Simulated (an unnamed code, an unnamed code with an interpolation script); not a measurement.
# MoSe2 (P6_3/mmc): what limits a Wannier interpolation of GW

Aim: vary the Wannier model and the GW settings for MoSe2 (P6_3/mmc) and see what the interpolated bands lose.

Program: the unnamed code. Level of theory: maximally localised Wannier functions, LDA, plane waves, PAW; PAW set soft_1. Results are calculated unless marked as measured.

The database entry behind the starting cell has ideal inner coordinates that were not refined, so it need not match the best structure at ambient conditions.

**1. The structure**

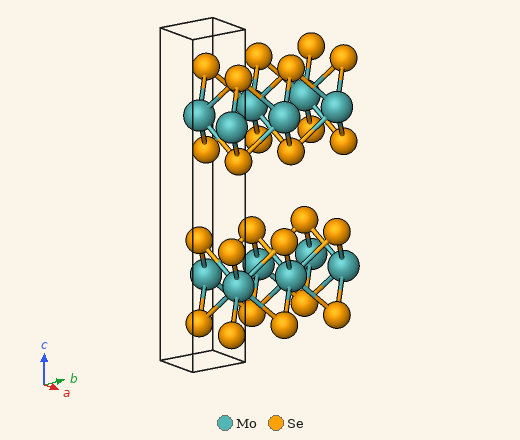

The cell as given, slightly off an axis (molybdenum teal, selenium orange). 2×3×1 cells are drawn.

The cell and positions come from the Crystallography Open Database and are kept as given unless a step says otherwise.

**2. Wannier model on 12×12×4**

Localised functions give a small Hamiltonian that interpolates between mesh points at no cost.

input.yaml reads:

```yaml
crystal:
  lattice:
    - [3.288, 0.0, 0.0]
    - [-1.644, 2.8474915276, 0.0]
    - [0.0, 0.0, 12.9]
  atoms:
    - { symbol: Mo, position: [0.3333333333, 0.6666666667, 0.25] }
    - { symbol: Mo, position: [0.6666666667, 0.3333333333, 0.75] }
    - { symbol: Se, position: [0.3333333333, 0.6666666667, 0.625] }
    - { symbol: Se, position: [0.6666666667, 0.3333333333, 0.125] }
    - { symbol: Se, position: [0.3333333333, 0.6666666667, 0.875] }
    - { symbol: Se, position: [0.6666666667, 0.3333333333, 0.375] }
kpoints:
  mp_grid: { grid: [6, 6, 2] }
hamiltonian:
  xc: lda
  pseudopotentials: { kind: paw, paw: { folder: soft_1 }, xc_functional: pbe }
scf:
  occupations: { method: fixed }
  n_extra_bands: 64
output:
  wannier:
    kmesh: [12, 12, 4]
    projections: [{ species: Mo, l: d, shell: 4 }, { species: Se, l: p, shell: 4 }]
    minimise: true
    write_hr: true
    seedname: w
    conv_tol: 1.0e-06
    max_iter: 20000
    stability_check: false
    disentanglement:
      window: [5.12, 17.47]
      frozen_window: [5.12, 14.47]
      conv_tol: 1.0e-08
```

The run is started by

```
$ dft run input.yaml --threads 3 --pin off --max-ram 92160MiB --backend cuda --events-out ev --progress --plain --runs-dir out --devices 1 --max-vram 13GiB
```

Numbers of over 12 decimals in the logs are rounded to 6 here.

Log:

```text
scf.n_extra_bands = 64 over 46 filled bands (N_el = 92.0): the run solves 110 bands
GPUs: using 1 of 1 available (devices: 1).
Engine: dft, x86_64-unknown-linux-gnu
Pseudopotentials: kind: paw
Pseudopotential: Mo, paw, valence charge 14, recommended cutoff 420 eV (normal), soft_1/Mo.paw
Pseudopotential: Se, paw, valence charge 16, recommended cutoff 420 eV (normal), soft_1/Se.paw
Functional definition: SPW92
  exchange = slater_x
  correlation = pw_c
device memory: the entry about to start is reckoned to put 4.3 GiB on a device that reports 58.6 GiB free (of which the cap on the GPU budget leaves the run 13.0 GiB)
GPU FFT provider: cuFFT
GPU libraries: cuBLAS 13.8.2, cuFFT 12.4.0, cuSOLVER 12.3.4
Crystal: 6 atoms, lattice volume = 120.777 Å³
Basis set: ecut = 420 eV, 2395 PW (Γ)
Bands: 110, of which v1, the nominal top of the filled ones, is band 46 counted from 1 (45 counted from 0)
Symmetry: 24 space group operations
Space group: P63/mmc (ITA 194), of the structure as read, at distance tolerance 4.9e-5 Å
k-points: 14 of 72
Non-local potential: Mo, projectors of the file, l = 0: 3, l = 1: 2, l = 2: 2, l = 3: 1
Non-local potential: Se, projectors of the file, l = 0: 2, l = 1: 2, l = 2: 3, l = 3: 1
PAW form: soft (Blöchl's): semilocal exchange-correlation on the pseudo side does not see the compensation charge
PAW frozen core: Mo, regenerated for the run's functional, and the local potential with it (the file was generated under x = pbe(κ = 0.804, μ = 0.219515), c = pbe(β = 0.066725))
PAW frozen core: Se, regenerated for the run's functional, and the local potential with it (the file was generated under x = pbe(κ = 0.804, μ = 0.219515), c = pbe(β = 0.066725))
PAW one-centre angular grid: Mo, 590 points (default); XC on 64 Gauss nodes
PAW one-centre angular grid: Se, 590 points (default); XC on 64 Gauss nodes
Initial density: superposition of atomic densities (chi_scale 0.1, normalization cell, long waves kept (reshape's long-wave potential 0.08 eV rms))
Initial wavefunctions: pseudopotential atomic-orbital guess
GPU buffer pool allocated for 51840 grid points (all kernels)
GPU transforms: local potential and band sums: pruned to the plane-wave sphere, on 24×24×90
Functional: x = slater, c = lda
SCF iter   1: F=—  HF=-31224.612541 eV  |F-HF|=—  |Δ(HF+E_count)|=         —  Δρ=4.32e-2  dr2=4.87e0  ethr=3.10e-3  ⟨swp⟩=4.1  Hψ=5226  notcnv=0  defer=802
preconditioner: auto → Resta (q_TF=auto, 2.607 Å⁻¹)  ε∞=1.8  [insulator: Δε(μ)=0.442 eV  Ē_g=22.859 eV  n_scr=40 (ndim 8)  ℏωp=20.3 eV  f_vac=0.026  ε∞_Penn≈1.8]
SCF iter   2: F=—  HF=-31223.417107 eV  |F-HF|=—  |Δ(HF+E_count)|=    1.20e0  Δρ=2.93e-2  dr2=1.47e0  ethr=3.10e-3  ⟨swp⟩=2.0  Hψ=1844  notcnv=0  defer=832
[...]
E_local      = -13057.017626  (includes V_loc(G=0)·N_el)
  E_nonlocal   = -1093.333244
  E_hartree    = 6535.286385
  E_xc         = -692.924680
  E_vxc        = -805.435952  (∫ρ·V_xc dr)
  E_paw        = -14383.470351  (= ΣΔE_a)
  E_vpaw       = -1104.073906  (= ΣTr[D̂ρ^β])
  E_aug_tail   = -0.001422  (compensation charges beyond the density's cutoff)
  E_ewald      = -9838.366413
  E_core_change = 9.815071  (= ΣΔE_core)
  E_smearing   = -0.000000  (= −TS)
  E_closure    = -0.000000  (closes the sum)
  Σ components = -31223.140183   (vs F -31223.140183, Δ=0.00e0)
--- Band table (eV; the first three rows and the last of 14) ---
  k-point 0: bands = [... 42 lower, 10.1075, 10.8342, 11.0798, 11.9451, 14.3358, 14.3358, 14.3861, 14.3861, ... 60 higher]
  k-point 1: bands = [... 42 lower, 10.0880, 10.0880, 11.7504, 11.7504, 14.3529, 14.3529, 14.3529, 14.3529, ... 60 higher]
  k-point 2: bands = [... 42 lower, 10.1324, 10.8148, 11.1175, 11.2560, 13.4924, 13.7541, 14.0679, 14.1045, ... 60 higher]
  k-point 13: bands = [... 42 lower, 9.3465, 9.3465, 11.3387, 11.3387, 12.8132, 12.8132, 14.1059, 14.1059, ... 60 higher]
Wannier search: line search 1 of at most 20000: gauge-dependent spread (as the search counts it) 2.9965521 Å², largest recent change 2.3e-1 Å² against conv_tol 1.0e-6 Å², 0 stops escaped
Wannier search: line search 100 of at most 20000: gauge-dependent spread (as the search counts it) 2.5624487 Å², largest recent change 2.4e-6 Å² against conv_tol 1.0e-6 Å², 0 stops escaped
Wannier search: line search 200 of at most 20000: gauge-dependent spread (as the search counts it) 2.5622049 Å², largest recent change 2.6e-6 Å² against conv_tol 1.0e-6 Å², 0 stops escaped
Wannier search: line search 300 of at most 20000: gauge-dependent spread (as the search counts it) 2.5619728 Å², largest recent change 2.5e-6 Å² against conv_tol 1.0e-6 Å², 0 stops escaped
Wannier search: line search 400 of at most 20000: gauge-dependent spread (as the search counts it) 2.5617506 Å², largest recent change 2.2e-6 Å² against conv_tol 1.0e-6 Å², 0 stops escaped
Wannier search: line search 500 of at most 20000: gauge-dependent spread (as the search counts it) 2.5615368 Å², largest recent change 2.3e-6 Å² against conv_tol 1.0e-6 Å², 0 stops escaped
Wannier search: line search 600 of at most 20000: gauge-dependent spread (as the search counts it) 2.5613333 Å², largest recent change 2.1e-6 Å² against conv_tol 1.0e-6 Å², 0 stops escaped
Wannier search: line search 700 of at most 20000: gauge-dependent spread (as the search counts it) 2.5611391 Å², largest recent change 1.9e-6 Å² against conv_tol 1.0e-6 Å², 0 stops escaped
[...]
Wannier search: line search 1500 of at most 20000: gauge-dependent spread (as the search counts it) 2.5598866 Å², largest recent change 1.3e-6 Å² against conv_tol 1.0e-6 Å², 0 stops escaped
Wannier search: line search 1600 of at most 20000: gauge-dependent spread (as the search counts it) 2.5597648 Å², largest recent change 1.2e-6 Å² against conv_tol 1.0e-6 Å², 0 stops escaped
Wannier search: line search 1700 of at most 20000: gauge-dependent spread (as the search counts it) 2.5596476 Å², largest recent change 1.3e-6 Å² against conv_tol 1.0e-6 Å², 0 stops escaped
Wannier search: line search 1800 of at most 20000: gauge-dependent spread (as the search counts it) 2.5595368 Å², largest recent change 1.3e-6 Å² against conv_tol 1.0e-6 Å², 0 stops escaped
[key lines of the parts left out:]
SCF converged after 8 iterations
Free energy (F): -31223.140183 eV
Fermi energy:    11.945086 eV
```

Elapsed: 57 s, on 1 × NVIDIA H100 80GB HBM3 (shared by 6 runs) with 3 threads of AMD EPYC 7R13 (Zen 3), shared host; peak memory 2 GiB; 75 s of CPU time.

Reading the cycles: dr2 is the Hartree energy of the density residual (eV), the measure of convergence; HF is the Harris–Foulkes estimate of the energy, which meets the free energy F at convergence.

This step gave:

| Quantity | Value |
| --- | --- |
| gauge-invariant spread | 41.04 Å² |
| diagonal spread | 0.06244 Å² |
| off-diagonal spread | 2.497 Å² |
| total spread | 43.60 Å² |
| least projectability | 0.5605 |
| localisation steps | 1802 |
| disentanglement steps | 20 |
| r.m.s. interpolation error | 3.45e-4 eV |
| r.m.s. error near the gap | 4.70e-4 eV |

Near the gap the model misses directly solved bands by 0.5 meV r.m.s. and by 6 meV at most in the window tested. This tests the starting bands, not the corrections carried with them.

**3. Wannier model on 6×6×2**

input.yaml: that of step 2 with these lines changed.

```diff
@@ -22,3 +22,3 @@
   wannier:
-    kmesh: [12, 12, 4]
+    kmesh: [6, 6, 2]
     projections: [{ species: Mo, l: d, shell: 4 }, { species: Se, l: p, shell: 4 }]
```

Log:

```text
[...]
GPUs: using 1 of 1 available (devices: 1).
[...]
GPU FFT provider: cuFFT
GPU libraries: cuBLAS 13.8.2, cuFFT 12.4.0, cuSOLVER 12.3.4
Crystal: 6 atoms, lattice volume = 120.777 Å³
Basis set: ecut = 420 eV, 2395 PW (Γ)
Bands: 110, of which v1, the nominal top of the filled ones, is band 46 counted from 1 (45 counted from 0)
Symmetry: 24 space group operations
[...]
k-points: 14 of 72
[...]
GPU buffer pool allocated for 51840 grid points (all kernels)
[...]
SCF iter   1: F=—  HF=-31224.612541 eV  |F-HF|=—  |Δ(HF+E_count)|=         —  Δρ=4.32e-2  dr2=4.87e0  ethr=3.10e-3  ⟨swp⟩=4.1  Hψ=5226  notcnv=0  defer=802
[...]
SCF iter   8: F=-31223.140183 eV  HF=-31223.140183 eV  |F-HF|=7.71e-10  |Δ(HF+E_count)|=   3.25e-6  Δρ=7.42e-6  dr2=7.85e-8  ethr=1.09e-10  ⟨swp⟩=12.7  Hψ=11179  notcnv=0
SCF 1 converged in 8 iterations: F = -31223.140183 eV  dr2 = 7.85e-8
[...]
NSCF: frozen V_eff on 14 k-points
[...]
SCF converged after 8 iterations
Free energy (F): -31223.140183 eV
[...]
Internal energy: -31223.140183 eV  (E = F + TS)
E sigma→0 (E₀):  -31223.140183 eV
Fermi energy:    11.945086 eV
[...]
--- Band table (eV; the first three rows and the last of 14) ---
  k-point 0: bands = [... 42 lower, 10.1075, 10.8342, 11.0798, 11.9451, 14.3358, 14.3358, 14.3861, 14.3861, ... 60 higher]
  k-point 1: bands = [... 42 lower, 10.0880, 10.0880, 11.7504, 11.7504, 14.3529, 14.3529, 14.3529, 14.3529, ... 60 higher]
  k-point 2: bands = [... 42 lower, 10.1324, 10.8148, 11.1175, 11.2560, 13.4924, 13.7541, 14.0679, 14.1045, ... 60 higher]
  k-point 13: bands = [... 42 lower, 9.3465, 9.3465, 11.3387, 11.3387, 12.8132, 12.8132, 14.1059, 14.1059, ... 60 higher]
[...]
WARN: <dir> 96 periodic images of 96 elements of H(R) lie 4.88e-4 to 1.95e-3 Å beyond their element's nearest image, near the 9.77e-4 Å window within which an element is shared among its images; whether they share it moves the interpolated H(k) by 5.7e-3 eV (Frobenius norm, root mean square over the Brillouin zone); at the model's own mesh points H(k) does not change
```

Elapsed: 15 s, on 1 × NVIDIA H100 80GB HBM3 (shared by 6 runs) with 3 threads; peak memory 1.1 GiB; 19 s of CPU time.

This step gave:

```
gauge-invariant spread     : 38.15 Å²
diagonal spread            : 0.05558 Å²
off-diagonal spread        : 2.587 Å²
total spread               : 40.80 Å²
least projectability       : 0.5600
localisation steps         : 1436
disentanglement steps      : 4
r.m.s. interpolation error : 0.007170 eV
r.m.s. error near the gap  : 0.009286 eV
```

Near the gap the model misses directly solved bands by 9.3 meV r.m.s. and by 56 meV at most in the window tested. This tests the starting bands, not the corrections carried with them.

Frozen up to 2.52 eV; above it the model need not follow the bands. The electronic bands at the labelled points (eV, zero at the valence-band top; v1 is the highest filled band, c1 the lowest empty one):

```tsv
point	v4	v3	v2	v1	c1	c2	c3	c4
Γ	-1.84	-1.11	-0.87	0.00	2.39	2.39	2.44	2.44
M	-1.40	-1.32	-1.22	-1.20	1.35	1.40	1.70	1.97
K	-2.45	-2.45	-0.69	-0.51	0.87	0.87	1.70	2.65
Γ	-1.84	-1.11	-0.87	0.00	2.39	2.39	2.44	2.44
A	-1.86	-1.86	-0.19	-0.19	2.41	2.41	2.41	2.41
L	-1.30	-1.30	-1.26	-1.26	1.37	1.37	1.85	1.85
H	-2.60	-2.60	-0.61	-0.61	0.87	0.87	2.16	2.16
A	-1.86	-1.86	-0.19	-0.19	2.41	2.41	2.41	2.41
jump to L	-1.30	-1.30	-1.26	-1.26	1.37	1.37	1.85	1.85
M	-1.40	-1.32	-1.22	-1.20	1.35	1.40	1.70	1.97
jump to H	-2.60	-2.60	-0.61	-0.61	0.87	0.87	2.16	2.16
K	-2.45	-2.45	-0.69	-0.51	0.87	0.87	1.70	2.65
```

The same for Kohn-Sham, solved directly:

```tsv
point	v4	v3	v2	v1	c1	c2	c3	c4
Γ	-1.84	-1.11	-0.87	0.00	2.39	2.39	2.44	2.44
M	-1.40	-1.32	-1.22	-1.20	1.35	1.40	1.70	1.97
K	-2.45	-2.45	-0.69	-0.51	0.87	0.87	1.70	2.65
Γ	-1.84	-1.11	-0.87	0.00	2.39	2.39	2.44	2.44
A	-1.86	-1.86	-0.19	-0.19	2.41	2.41	2.41	2.41
L	-1.30	-1.30	-1.26	-1.26	1.37	1.37	1.85	1.85
H	-2.60	-2.60	-0.61	-0.61	0.87	0.87	2.16	2.16
A	-1.86	-1.86	-0.19	-0.19	2.41	2.41	2.41	2.41
L	-1.30	-1.30	-1.26	-1.26	1.37	1.37	1.85	1.85
M	-1.40	-1.32	-1.22	-1.20	1.35	1.40	1.70	1.97
H	-2.60	-2.60	-0.61	-0.61	0.87	0.87	2.16	2.16
K	-2.45	-2.45	-0.69	-0.51	0.87	0.87	1.70	2.65
```

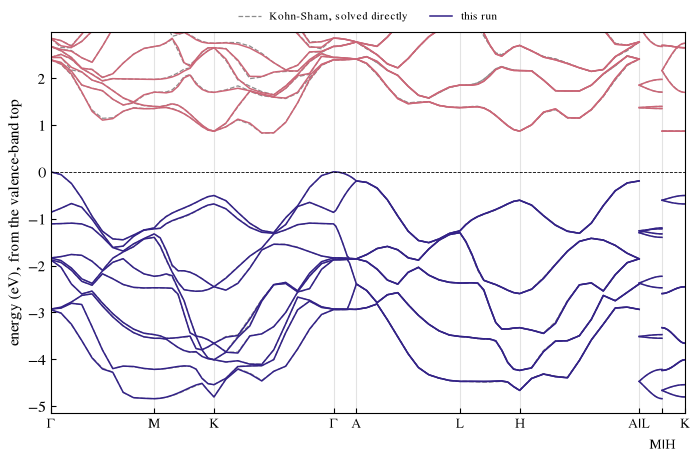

Electronic bands along the path; lines of filled and empty bands in two colours; dashed: Kohn-Sham, solved directly.

**4. A faulty Wannier input**

input.yaml: that of step 3 with these lines changed.

```diff
@@ -31,4 +31,4 @@
     disentanglement:
-      window: [5.12, 17.47]
-      frozen_window: [5.12, 14.47]
+      window: [5.12, 12.77]
+      frozen_window: [5.12, 12.57]
       conv_tol: 1.0e-08
```

Log:

```text
scf.n_extra_bands = 64 over 46 filled bands (N_el = 92.0): the run solves 110 bands
GPUs: using 1 of 1 available (devices: 1).
Engine: dft, x86_64-unknown-linux-gnu
Pseudopotentials: kind: paw
Pseudopotential: Mo, paw, valence charge 14, recommended cutoff 420 eV (normal), soft_1/Mo.paw
Pseudopotential: Se, paw, valence charge 16, recommended cutoff 420 eV (normal), soft_1/Se.paw
Functional definition: SPW92
  exchange = slater_x
  correlation = pw_c
device memory: the entry about to start is reckoned to put 4.3 GiB on a device that reports 27.6 GiB free (of which the cap on the GPU budget leaves the run 13.0 GiB)
GPU FFT provider: cuFFT
GPU libraries: cuBLAS 13.8.2, cuFFT 12.4.0, cuSOLVER 12.3.4
Crystal: 6 atoms, lattice volume = 120.777 Å³
Basis set: ecut = 420 eV, 2395 PW (Γ)
Bands: 110, of which v1, the nominal top of the filled ones, is band 46 counted from 1 (45 counted from 0)
Symmetry: 24 space group operations
Space group: P63/mmc (ITA 194), of the structure as read, at distance tolerance 4.9e-5 Å
k-points: 14 of 72
Non-local potential: Mo, projectors of the file, l = 0: 3, l = 1: 2, l = 2: 2, l = 3: 1
Non-local potential: Se, projectors of the file, l = 0: 2, l = 1: 2, l = 2: 3, l = 3: 1
PAW form: soft (Blöchl's): semilocal exchange-correlation on the pseudo side does not see the compensation charge
PAW frozen core: Mo, regenerated for the run's functional, and the local potential with it (the file was generated under x = pbe(κ = 0.804, μ = 0.219515), c = pbe(β = 0.066725))
[...]
NSCF: frozen V_eff on 14 k-points
[...]
device memory: the entry about to start is reckoned to put 3.9 GiB on a device that reports 26.7 GiB free (of which the cap on the GPU budget leaves the run 13.0 GiB)
NSCF: frozen V_eff on 18 k-points
the Wannier pass solved 18 of the 72 points of its mesh, and has the states at the others by symmetry: states obtained by the crystal's operations at points that were solved too leave a residual of 3.96e-13 eV (read by the count's bands and the next), within 8.33e-6 eV
SCF converged after 8 iterations
Free energy (F): -31223.140183 eV
Harris-Foulkes:  -31223.140183 eV  (|F-HF|=7.71e-10)
Internal energy: -31223.140183 eV  (E = F + TS)
E sigma→0 (E₀):  -31223.140183 eV
Fermi energy:    11.945086 eV
--- Per-component energies (eV) ---
  E_band       = -1692.420992
  E_kinetic    = 1296.872098
  E_local      = -13057.017626  (includes V_loc(G=0)·N_el)
  E_nonlocal   = -1093.333244
  E_hartree    = 6535.286385
  E_xc         = -692.924680
  E_vxc        = -805.435952  (∫ρ·V_xc dr)
  E_paw        = -14383.470351  (= ΣΔE_a)
  E_vpaw       = -1104.073906  (= ΣTr[D̂ρ^β])
  E_aug_tail   = -0.001422  (compensation charges beyond the density's cutoff)
  E_ewald      = -9838.366413
  E_core_change = 9.815071  (= ΣΔE_core)
  E_smearing   = -0.000000  (= −TS)
  E_closure    = -0.000000  (closes the sum)
  Σ components = -31223.140183   (vs F -31223.140183, Δ=0.00e0)
--- Band table (eV; the first three rows and the last of 14) ---
  k-point 0: bands = [... 42 lower, 10.1075, 10.8342, 11.0798, 11.9451, 14.3358, 14.3358, 14.3861, 14.3861, ... 60 higher]
  k-point 1: bands = [... 42 lower, 10.0880, 10.0880, 11.7504, 11.7504, 14.3529, 14.3529, 14.3529, 14.3529, ... 60 higher]
  k-point 2: bands = [... 42 lower, 10.1324, 10.8148, 11.1175, 11.2560, 13.4924, 13.7541, 14.0679, 14.1045, ... 60 higher]
  k-point 13: bands = [... 42 lower, 9.3465, 9.3465, 11.3387, 11.3387, 12.8132, 12.8132, 14.1059, 14.1059, ... 60 higher]
```

Run time: 9.7 s. Hardware: 1 × NVIDIA H100 80GB HBM3 (shared by 6 runs) with 3 threads; peak memory 1 GiB.

The self-consistent loop converged; the step after it was not made. The program's words: output.wannier: at mesh point 0 (counted from 0) output.wannier.disentanglement.window holds 14 states for 22 functions, beside 0 of inner shells that are left out. Raise the window's top, and output.wannier.disentanglement.top_band where it is typed. No Wannier file is written

The fault put into this input: an outer window with too few states.

**5. G0W0: 6×6×2 mesh, 503 empty bands, screening to 150 eV, PAW set soft_1 files**

Now the one-shot GW correction: screening in the RPA, then the self-energy of the levels asked for.

This step: G0W0 on LDA, plane waves, PAW; PAW set soft_1.

input.yaml, the sections that differ from step 4:

```yaml
scf:
  occupations: { method: fixed }
gw:
  n_empty_bands: 503
  ecut_chi: 150.0
  qp_bands: [v14, c6]
  screening: { model: contour_deformation }
# crystal, kpoints, hamiltonian: as in step 4
# output: removed
```

Log:

```text
GPUs: using 1 of 1 available (devices: 1).
[...]
GPU FFT provider: cuFFT
GPU libraries: cuBLAS 13.8.2, cuFFT 12.4.0, cuSOLVER 12.3.4
Crystal: 6 atoms, lattice volume = 120.777 Å³
Basis set: ecut = 420 eV, 2395 PW (Γ)
Bands: 56, of which v1, the nominal top of the filled ones, is band 46 counted from 1 (45 counted from 0)
Symmetry: 24 space group operations
[...]
k-points: 14 of 72
[...]
0    40     10.0685   -20.2801     1.1729   -19.1482  0.7376    10.1094    10.1095  root
[...]
13    49     14.1059   -12.7591    -4.5402   -17.7852  0.7451    14.5977    14.5918  root
    13    50     14.1059   -12.7591    -4.5402   -17.7852  0.7451    14.5977    14.5918  root
    13    51     14.6427   -15.1422    -5.2389   -20.8326  0.6858    15.1064    15.0942  root
    13    52     14.6427   -15.1422    -5.2389   -20.8326  0.6858    15.1064    15.0942  root
[key lines of the parts left out:]
SCF converged after 9 iterations
Free energy (F): -31223.140183 eV
Fermi energy:    11.945114 eV
```

It took 49 s on 1 × NVIDIA H100 80GB HBM3 (shared by 6 runs) with 3 threads; peak memory 1.8 GiB; 83 s of CPU time.

The G0W0 gap on the mesh is 1.152 eV.

(Continued in part 2 of 2.)

[Paths, hosts, dates, memory and timing lines, banners, echoed tables and standing remarks are left out of the program output.]

[Logs are printed without paths, hosts, clocks, repeated set-up lines and the standing remarks that a program may print on its own settings, such as how far it seeks lower states.]

[Runs of the session that timed out or met a known fault of the program may be left out.]

[Hosts, paths, dates, database ids (printed as entryN), source tags and the programs' standing remarks are cut or masked in the printed files.]
